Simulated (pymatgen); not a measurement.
# ZnCdS₂ in two crystal structures

ZnCdS₂ is shown here in two structures: tetragonal P4̄m2 with a = 3.954 Å and c = 5.719 Å, and trigonal P3m1 with a = 4.011 Å and c = 6.631 Å; both cells were computed by DFT. Both X-ray powder patterns were calculated from the crystal structure from 5° to 75° for Co Kα radiation (1.7903 Å) (kinematic theory, neutral, spherical atoms, the atoms at rest). Lines under 2 % of the strongest are left out.

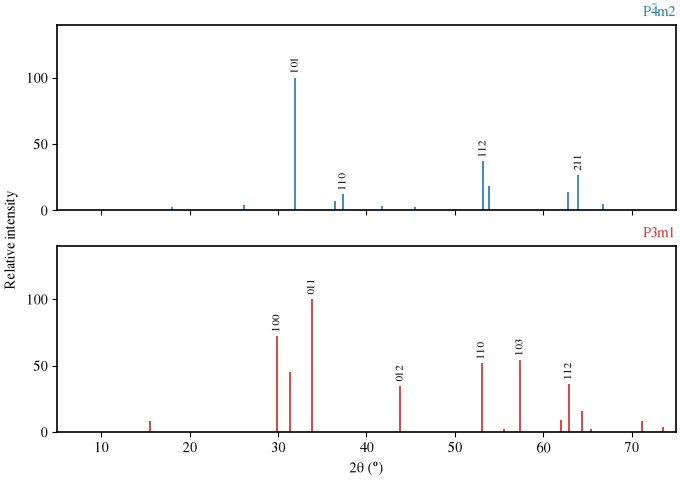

A line at 31.95° (100 %) points to P4̄m2: P3m1 has none within 0.6° of it. A line at 33.83° (100 %) points to P3m1: P4̄m2 has none within 0.6° of it. The P4̄m2 form takes 22.4 Å³ an atom, the P3m1 form 23.1 Å³. The simulation doesn't tell which of the two is stable.

Run times and hardware (pymatgen, X-ray powder pattern, ZnCdS2): 2 runs, 2.2 s each, on 1 thread of Arm Neoverse N1, shared host.
